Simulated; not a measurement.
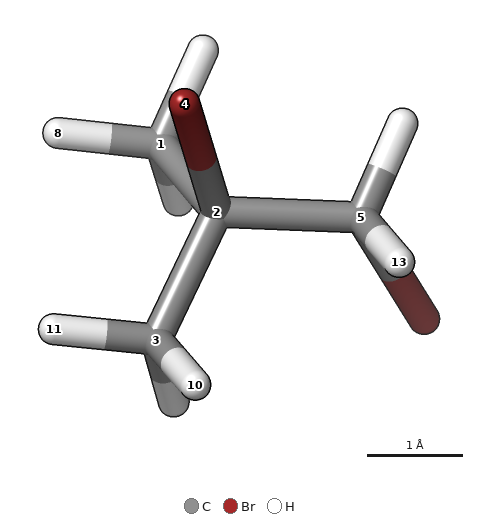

*The structure as given in the input (stick view, seen at a tilt; atoms are numbered from 1 in the order of the input).*

**Molecular dynamics of C₄H₈Br₂ (part 1 of 2)**

- system: C₄H₈Br₂
- method: RKS BLYP/def2-SVP

The geometry comes from this level: PBE0-D4/def2-TZVP. Figures and captions count atoms from 1; the log counts them from 0 in places.

What the program printed
```
Functional definition: BLYP
  name "BLYP"
  cite "Becke, Phys. Rev. A 38, 3098 (1988) doi:10.1103/PhysRevA.38.3098"
  cite "Lee, Yang & Parr, Phys. Rev. B 37, 785 (1988) doi:10.1103/PhysRevB.37.785"
  parameter beta = 0.0042
  parameter a = 0.04918
  parameter b = 0.132
  parameter c = 0.2533
  parameter d = 0.349
  exchange = b88_x(beta = beta)
  correlation = lyp_c(a = a, b = b, c = c, d = d)
1786 factors; their error is unknown
mean field evaluation 1: about -144334.7299 eV, gradient 7.8e1 eV
mean field evaluation 2: about -144299.2049 eV, gradient 1.3e2 eV
mean field evaluation 4: about -144349.8008 eV, gradient 1.2e1 eV
mean field evaluation 8: about -144350.1165 eV, gradient 2.8e-1 eV
mean field evaluation 16: about -144349.9651 eV, gradient 3.7e-4 eV
mean field -144349.96507995 eV, -5304.7633727675 hartree, gradient 5.9e-5 eV, S^2 0.000000; 0 other end points of the search recorded, 0 dependent functions left out
the calculation of the forces begins
reference -144349.96544288 eV, -5304.7633861049 hartree; 51, 51 occupied and 109, 109 virtual orbitals, 1786 factors
md step     0: t =     0.00 fs  T =   464.3 K  F+E_penalty+E_count = -144349.96507995 eV  E_kin = 0.840190 eV  (29 SCF iters)
these checks for a lower state are left out or cut short: starts, cluster_reference, orbital_swaps, neighbouring_geometries, increment
1786 factors; their error is unknown
mean field -144349.97577680 eV, -5304.7637658697 hartree, gradient 2.1e-5 eV, S^2 0.000000; 0 other end points of the search recorded, 0 dependent functions left out
[... from here on the field's lines of each further geometry are left out, up to the last ...]
md step     1: t =     0.50 fs  T =   481.6 K  F+E_penalty+E_count = -144349.97577680 eV  E_kin = 0.871537 eV  (31 SCF iters)
md step     2: t =     1.00 fs  T =   471.0 K  F+E_penalty+E_count = -144349.94234591 eV  E_kin = 0.852415 eV  (31 SCF iters)
md step     3: t =     1.50 fs  T =   428.6 K  F+E_penalty+E_count = -144349.86941856 eV  E_kin = 0.775699 eV  (31 SCF iters)
md step     4: t =     2.00 fs  T =   383.3 K  F+E_penalty+E_count = -144349.77037539 eV  E_kin = 0.693580 eV  (31 SCF iters)
md step     5: t =     2.50 fs  T =   308.3 K  F+E_penalty+E_count = -144349.66487133 eV  E_kin = 0.558000 eV  (32 SCF iters)
md step     6: t =     3.00 fs  T =   266.2 K  F+E_penalty+E_count = -144349.56806268 eV  E_kin = 0.481683 eV  (32 SCF iters)
md step     7: t =     3.50 fs  T =   226.0 K  F+E_penalty+E_count = -144349.48843329 eV  E_kin = 0.408929 eV  (32 SCF iters)
md step     8: t =     4.00 fs  T =   185.6 K  F+E_penalty+E_count = -144349.44149623 eV  E_kin = 0.335897 eV  (32 SCF iters)
md step     9: t =     4.50 fs  T =   190.9 K  F+E_penalty+E_count = -144349.43623930 eV  E_kin = 0.345521 eV  (32 SCF iters)
md step    10: t =     5.00 fs  T =   208.9 K  F+E_penalty+E_count = -144349.46684077 eV  E_kin = 0.378039 eV  (32 SCF iters)
md step    11: t =     5.50 fs  T =   223.7 K  F+E_penalty+E_count = -144349.51788354 eV  E_kin = 0.404808 eV  (32 SCF iters)
md step    12: t =     6.00 fs  T =   256.9 K  F+E_penalty+E_count = -144349.57260198 eV  E_kin = 0.464838 eV  (32 SCF iters)
md step    13: t =     6.50 fs  T =   265.0 K  F+E_penalty+E_count = -144349.61360890 eV  E_kin = 0.479535 eV  (32 SCF iters)
md step    14: t =     7.00 fs  T =   272.3 K  F+E_penalty+E_count = -144349.62412355 eV  E_kin = 0.492702 eV  (32 SCF iters)
md step    15: t =     7.50 fs  T =   253.9 K  F+E_penalty+E_count = -144349.59737735 eV  E_kin = 0.459534 eV  (32 SCF iters)
md step    16: t =     8.00 fs  T =   247.8 K  F+E_penalty+E_count = -144349.54124155 eV  E_kin = 0.448477 eV  (32 SCF iters)
md step    17: t =     8.50 fs  T =   206.0 K  F+E_penalty+E_count = -144349.47588347 eV  E_kin = 0.372834 eV  (32 SCF iters)
md step    18: t =     9.00 fs  T =   187.4 K  F+E_penalty+E_count = -144349.43535625 eV  E_kin = 0.339176 eV  (31 SCF iters)
md step    19: t =     9.50 fs  T =   211.7 K  F+E_penalty+E_count = -144349.44512769 eV  E_kin = 0.383174 eV  (32 SCF iters)
the calculation of the forces begins
reference -144349.50997961 eV, -5304.7466481386 hartree; 51, 51 occupied and 109, 109 virtual orbitals, 1786 factors
1786 factors; their error is unknown
mean field evaluation 192: about -144349.6606 eV, gradient 5.7e-2 eV
mean field -144349.50961721 eV, -5304.7466348205 hartree, gradient 2.4e-5 eV, S^2 0.000000; 1 other end points of the search recorded, 0 dependent functions left out
the calculation of the forces begins
reference -144349.50997961 eV, -5304.7466481386 hartree; 51, 51 occupied and 109, 109 virtual orbitals, 1786 factors
md step    20: t =    10.00 fs  T =   256.2 K  F+E_penalty+E_count = -144349.50961721 eV  E_kin = 0.463669 eV  (32 SCF iters)
```

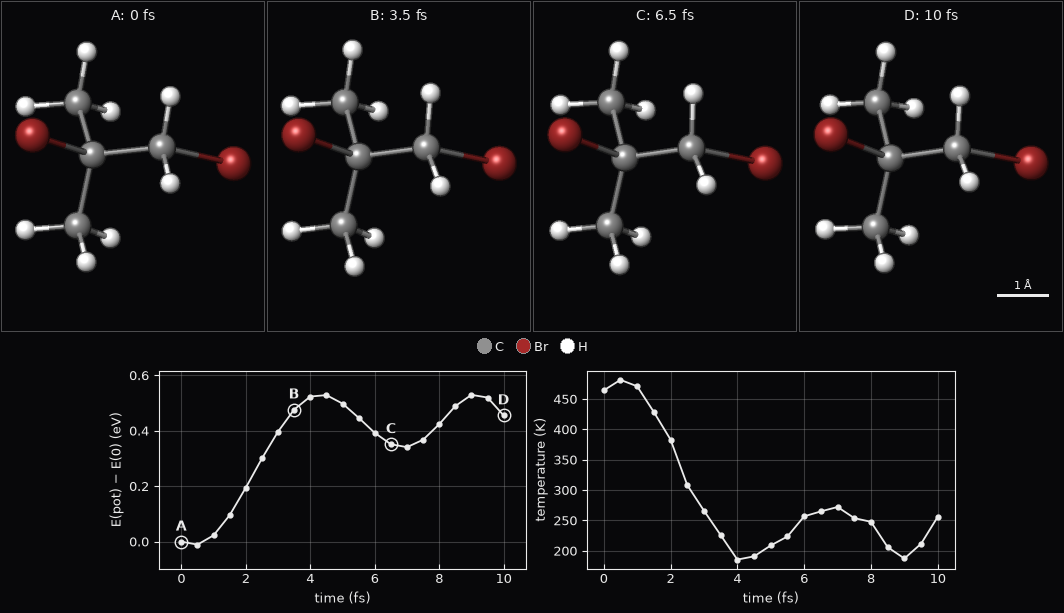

*Frames of the molecular dynamics (ball-and-stick, seen at a tilt) above the curves, on which the letters mark them.*

The trajectory kept here has 21 frames over 10 fs. The temperature starts at 464 K, ranges from 186 to 482 K and averages 235 K over the second half. The potential energy ends 0.455 eV above its first value. After an unweighted best fit of the last frame on the first, the root-mean-square displacement is 0.08 Å, and H14 has moved furthest (0.16 Å).

```
Total energy: -144349.50997961 eV, -5304.7466481386 hartree
Atom 0 at    -0.222873    -0.553274     1.340293 Å, force     1.705613     0.821081    -1.498981 eV/Å
Atom 1 at    -0.054362    -0.279414    -0.226949 Å, force    -0.811176    -0.874482     2.278453 eV/Å
Atom 2 at    -1.171426     0.528261    -0.777601 Å, force    -0.569281     0.218205     3.086296 eV/Å
Atom 3 at    -0.000192    -2.057942    -1.089206 Å, force    -0.262923    -1.168418    -0.652148 eV/Å
Atom 4 at     1.301479     0.204027    -0.527591 Å, force     0.685393     0.784297     1.651417 eV/Å
Atom 5 at     1.619717     2.004454     0.345285 Å, force     0.302455     0.232178    -0.028270 eV/Å
Atom 6 at    -0.112579     0.379563     1.883631 Å, force     0.105614     0.808693     0.220427 eV/Å
Atom 7 at    -1.154042    -0.943013     1.627191 Å, force    -1.921590    -1.026371     0.162778 eV/Å
Atom 8 at     0.581820    -1.200166     1.700901 Å, force     0.232704    -0.411586     0.062688 eV/Å
Atom 9 at    -1.066760     0.712925    -1.777296 Å, force     0.165207     0.616243    -3.360255 eV/Å
Atom 10 at    -2.118659     0.068695    -0.532357 Å, force    -0.827184    -0.440410    -0.143783 eV/Å
Atom 11 at    -1.163383     1.473561    -0.212787 Å, force    -0.014895     0.434940    -0.107728 eV/Å
Atom 12 at     1.515498     0.383725    -1.545231 Å, force     0.328238     0.123312    -1.684644 eV/Å
Atom 13 at     1.988931    -0.481772    -0.047123 Å, force     0.881827    -0.117682     0.013750 eV/Å
Dipole moment:    -0.146475    -0.019746     0.034102 e Å
```

Trajectory as extended XYZ (Å, eV, eV/Å), 21 frames, from step=0 to step=20
```
14
Properties=species:S:1:pos:R:3:forces:R:3 step=0 time_fs=0.0 energy=-144349.96508 temperature=464.3
C    -0.2218   -0.5973    1.3196   -0.0460  -0.0128   0.1111
C    -0.0265   -0.3095   -0.1522    0.0068   0.0999   0.0499
C    -1.1627    0.4965   -0.7410   -0.1056   0.0564  -0.0190
Br    0.0143   -2.0607   -1.1005   -0.0130  -0.8937  -0.4684
C     1.3397    0.2648   -0.4712    0.0138  -0.0408  -0.0281
Br    1.6118    2.0239    0.3387    0.2581   0.8572   0.3373
H    -0.2349    0.3468    1.8705   -0.0097   0.4238   0.3110
H    -1.1691   -1.1101    1.4865   -0.4705  -0.2597   0.1342
H     0.5845   -1.2171    1.7140    0.3826  -0.3089   0.2414
H    -1.0256    0.6539   -1.8115    0.0272   0.1044  -0.5369
H    -2.1141   -0.0114   -0.5824   -0.5055  -0.2190   0.0577
H    -1.2023    1.4719   -0.2491   -0.0597   0.4822   0.2013
H     1.4702    0.4117   -1.5403    0.1023   0.0397  -0.5428
H     2.1366   -0.3632   -0.0813    0.4193  -0.3287   0.1511
14
Properties=species:S:1:pos:R:3:forces:R:3 step=1 time_fs=0.5 energy=-144349.97578 temperature=481.6
C    -0.2189   -0.5940    1.3206   -0.4110  -0.0916   0.2530
C    -0.0273   -0.3056   -0.1584   -0.0917  -0.0751   0.3242
C    -1.1605    0.4963   -0.7404   -0.3614   0.1258  -0.8883
Br    0.0139   -2.0602   -1.0997   -0.0255  -0.9067  -0.4785
C     1.3365    0.2604   -0.4728    0.2561   0.0594  -0.2248
Br    1.6124    2.0226    0.3387    0.2628   0.8225   0.3479
H    -0.2364    0.3545    1.8762    0.0676   0.2551   0.1928
H    -1.1836   -1.1008    1.5044   -0.0314  -0.0785  -0.0158
H     0.5864   -1.2232    1.7139    0.2691  -0.2017   0.1935
H    -1.0188    0.6614   -1.8365   -0.1205  -0.0272   0.2973
H    -2.1247   -0.0010   -0.5761   -0.2658  -0.1856  -0.0345
H    -1.2104    1.4690   -0.2510    0.0134   0.6000   0.2412
H     1.4772    0.4240   -1.5466    0.0702  -0.0829  -0.2613
H     2.1241   -0.3784   -0.0709    0.3681  -0.2134   0.0532
14
Properties=species:S:1:pos:R:3:forces:R:3 step=2 time_fs=1.0 energy=-144349.94235 temperature=471.0
C    -0.2162   -0.5909    1.3211   -0.7551  -0.1385   0.4756
C    -0.0283   -0.3020   -0.1645   -0.1724  -0.2433   0.5730
C    -1.1583    0.4959   -0.7397   -0.6633   0.2639  -1.5745
Br    0.0134   -2.0596   -1.0990   -0.0384  -0.9240  -0.4907
C     1.3333    0.2560   -0.4747    0.5123   0.1643  -0.4431
Br    1.6128    2.0215    0.3386    0.2667   0.7890   0.3588
H    -0.2375    0.3637    1.8829    0.1444   0.0317   0.0405
H    -1.1999   -1.0913    1.5228    0.4191   0.0940  -0.1752
H     0.5893   -1.2301    1.7144    0.1187  -0.0678   0.1273
H    -1.0124    0.6695   -1.8610   -0.2464  -0.1427   0.9976
H    -2.1363    0.0100   -0.5695   -0.0086  -0.1502  -0.1276
H    -1.2175    1.4677   -0.2506    0.0865   0.6366   0.2355
H     1.4844    0.4373   -1.5544    0.0253  -0.2220   0.0566
H     2.1119   -0.3932   -0.0606    0.3111  -0.0910  -0.0538
14
Properties=species:S:1:pos:R:3:forces:R:3 step=3 time_fs=1.5 energy=-144349.86942 temperature=428.6
C    -0.2137   -0.5881    1.3213   -1.0423  -0.1598   0.7182
C    -0.0298   -0.2989   -0.1703   -0.2361  -0.4031   0.7955
C    -1.1562    0.4954   -0.7396   -0.9678   0.4621  -2.0649
Br    0.0129   -2.0592   -1.0984   -0.0517  -0.9434  -0.5042
C     1.3298    0.2518   -0.4768    0.7993   0.2409  -0.6275
Br    1.6132    2.0204    0.3387    0.2690   0.7588   0.3689
H    -0.2384    0.3729    1.8892    0.2189  -0.1849  -0.1096
H    -1.2160   -1.0811    1.5419    0.8213   0.2271  -0.3340
H     0.5930   -1.2368    1.7150   -0.0423   0.0709   0.0564
H    -1.0065    0.6772   -1.8835   -0.3479  -0.2354   1.5439
H    -2.1472    0.0215   -0.5625    0.2195  -0.1328  -0.2168
H    -1.2237    1.4675   -0.2481    0.1605   0.6091   0.1904
H     1.4915    0.4507   -1.5626   -0.0243  -0.3664   0.3670
H     2.1009   -0.4078   -0.0495    0.2238   0.0569  -0.1830
14
Properties=species:S:1:pos:R:3:forces:R:3 step=4 time_fs=2.0 energy=-144349.77037 temperature=383.3
C    -0.2116   -0.5854    1.3213   -1.2551  -0.1317   0.9507
C    -0.0315   -0.2961   -0.1759   -0.2768  -0.5617   1.0058
C    -1.1540    0.4945   -0.7399   -1.2508   0.7151  -2.3970
Br    0.0124   -2.0590   -1.0978   -0.0652  -0.9642  -0.5171
C     1.3263    0.2477   -0.4788    1.1073   0.2894  -0.7634
Br    1.6134    2.0194    0.3389    0.2707   0.7275   0.3759
H    -0.2388    0.3819    1.8957    0.2840  -0.3893  -0.2576
H    -1.2290   -1.0706    1.5606    1.1268   0.3121  -0.4785
H     0.5963   -1.2421    1.7162   -0.1795   0.1915  -0.0105
H    -1.0017    0.6845   -1.9033   -0.4265  -0.3104   1.9567
H    -2.1562    0.0331   -0.5550    0.3939  -0.1395  -0.2990
H    -1.2288    1.4676   -0.2440    0.2326   0.5382   0.1182
H     1.4974    0.4633   -1.5704   -0.0705  -0.5064   0.6451
H     2.0912   -0.4229   -0.0382    0.1091   0.2296  -0.3295
14
Properties=species:S:1:pos:R:3:forces:R:3 step=5 time_fs=2.5 energy=-144349.66487 temperature=308.3
C    -0.2099   -0.5828    1.3214   -1.4191  -0.0691   1.1499
C    -0.0332   -0.2935   -0.1812   -0.3083  -0.7012   1.2051
C    -1.1524    0.4935   -0.7407   -1.4708   1.0014  -2.5856
Br    0.0119   -2.0589   -1.0971   -0.0786  -0.9863  -0.5303
C     1.3231    0.2437   -0.4810    1.3788   0.3095  -0.8037
Br    1.6137    2.0183    0.3391    0.2730   0.6974   0.3807
H    -0.2379    0.3898    1.9026    0.3351  -0.5640  -0.3951
H    -1.2396   -1.0600    1.5776    1.3519   0.3621  -0.6029
H     0.5980   -1.2458    1.7177   -0.2765   0.2773  -0.0653
H    -0.9974    0.6908   -1.9185   -0.4897  -0.3655   2.2356
H    -2.1625    0.0447   -0.5472    0.4952  -0.1768  -0.3710
H    -1.2340    1.4683   -0.2391    0.3051   0.4372   0.0308
H     1.5013    0.4746   -1.5758   -0.0976  -0.6260   0.8297
H     2.0818   -0.4381   -0.0272    0.0013   0.4043  -0.4780
14
Properties=species:S:1:pos:R:3:forces:R:3 step=6 time_fs=3.0 energy=-144349.56806 temperature=266.2
C    -0.2089   -0.5806    1.3215   -1.5337  -0.0024   1.3136
C    -0.0352   -0.2914   -0.1862   -0.3264  -0.8181   1.3908
C    -1.1510    0.4929   -0.7421   -1.6533   1.2856  -2.6584
Br    0.0113   -2.0587   -1.0964   -0.0928  -1.0105  -0.5451
C     1.3200    0.2397   -0.4836    1.6056   0.3050  -0.7409
Br    1.6142    2.0172    0.3392    0.2747   0.6653   0.3792
H    -0.2356    0.3963    1.9094    0.3705  -0.7049  -0.5151
H    -1.2485   -1.0502    1.5932    1.5245   0.3926  -0.7099
H     0.5994   -1.2486    1.7193   -0.3574   0.3434  -0.1154
H    -0.9939    0.6960   -1.9290   -0.5352  -0.3997   2.4036
H    -2.1664    0.0556   -0.5404    0.5468  -0.2265  -0.4314
H    -1.2389    1.4695   -0.2336    0.3750   0.3185  -0.0665
H     1.5049    0.4829   -1.5781   -0.1116  -0.7118   0.9080
H     2.0723   -0.4526   -0.0171   -0.0868   0.5637  -0.6126
14
Properties=species:S:1:pos:R:3:forces:R:3 step=7 time_fs=3.5 energy=-144349.48843 temperature=226.0
C    -0.2086   -0.5786    1.3221   -1.5922   0.0697   1.4212
C    -0.0371   -0.2893   -0.1912   -0.3444  -0.9311   1.5736
C    -1.1494    0.4928   -0.7440   -1.8277   1.5530  -2.6365
Br    0.0107   -2.0586   -1.0958   -0.1080  -1.0350  -0.5606
C     1.3168    0.2357   -0.4865    1.8235   0.3004  -0.6529
Br    1.6146    2.0161    0.3394    0.2760   0.6302   0.3727
H    -0.2326    0.4020    1.9150    0.3930  -0.8145  -0.6110
H    -1.2549   -1.0414    1.6071    1.6363   0.4057  -0.7978
H     0.6001   -1.2504    1.7209   -0.4193   0.3934  -0.1574
H    -0.9932    0.7005   -1.9347   -0.5546  -0.4183   2.4746
H    -2.1684    0.0657   -0.5338    0.5692  -0.2758  -0.4808
H    -1.2427    1.4715   -0.2280    0.4385   0.1924  -0.1651
H     1.5090    0.4887   -1.5794   -0.1280  -0.7758   0.9470
H     2.0636   -0.4662   -0.0089   -0.1623   0.7059  -0.7270
```

Cost: the run behind this (14 atoms in its input) needed 72 s of wall time on 2 threads of AMD EPYC 7R13. Launch command: `dft run in.yaml --threads 2 --pin off --events-out ev --progress --plain --max-ram 32768MiB --backend cpu`. The host was shared with other jobs. The program was a development build.
